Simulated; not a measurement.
# Vibrational spectrum of crystalline CuCl

Nantokite (CuCl), cubic, space group F4̄3m (No. 216), a = 5.406 Å. The plot shows phonons computed with PBE by linear response on a 4 × 4 × 4 mesh of wavevectors (a plane-wave cutoff of 420 eV and 12 × 12 × 12 k-points). Acoustic and optical branches have colours of their own. The density of states is smoothed a little.

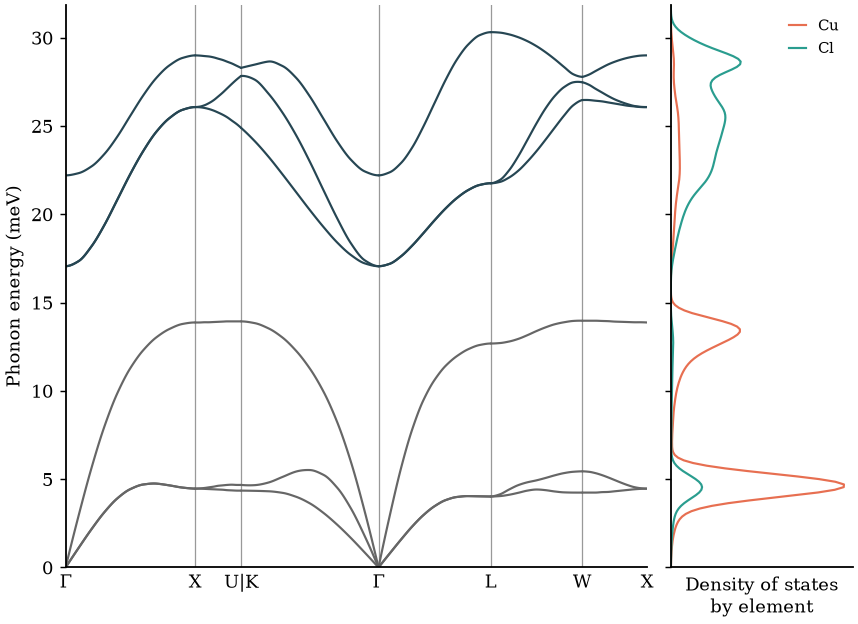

## Read from the plot

1. Which of the acoustic branches coincide along a line from Γ?
2. What is the widest gap in the spectrum on these lines?
3. What do the slopes of the acoustic branches at Γ tell?
4. How many atoms does the primitive cell hold, judging by the number of branches?

## Answers

1. Along Γ–X, for example, the two lowest branches coincide: they are the transverse acoustic pair, which reaches 4.5 meV at X.
2. It runs from 14.0 to 17.1 meV, with three branches below it.
3. The slopes of the acoustic branches next to Γ give speeds of sound towards X of 1.4 km/s for the two transverse waves and 3.8 km/s for the longitudinal one.
4. Two: there are 6 branches, three for each atom.

Cu has most of the kinetic energy under the gap (about 85 %), Cl over it (about 85 %). Close to Γ the long-range electric field of the longitudinal optical vibrations matters: towards X the highest mode starts at 22.2 meV, while without that field no zone-centre mode would lie above 17.1 meV.

The run (DFPT phonons, PBE, CuCl, 2 atoms, k-mesh 12×12×12, cutoff 420 eV, q-mesh 4×4×4) took 4.4 min on 4 threads of Arm Neoverse V1, shared host.
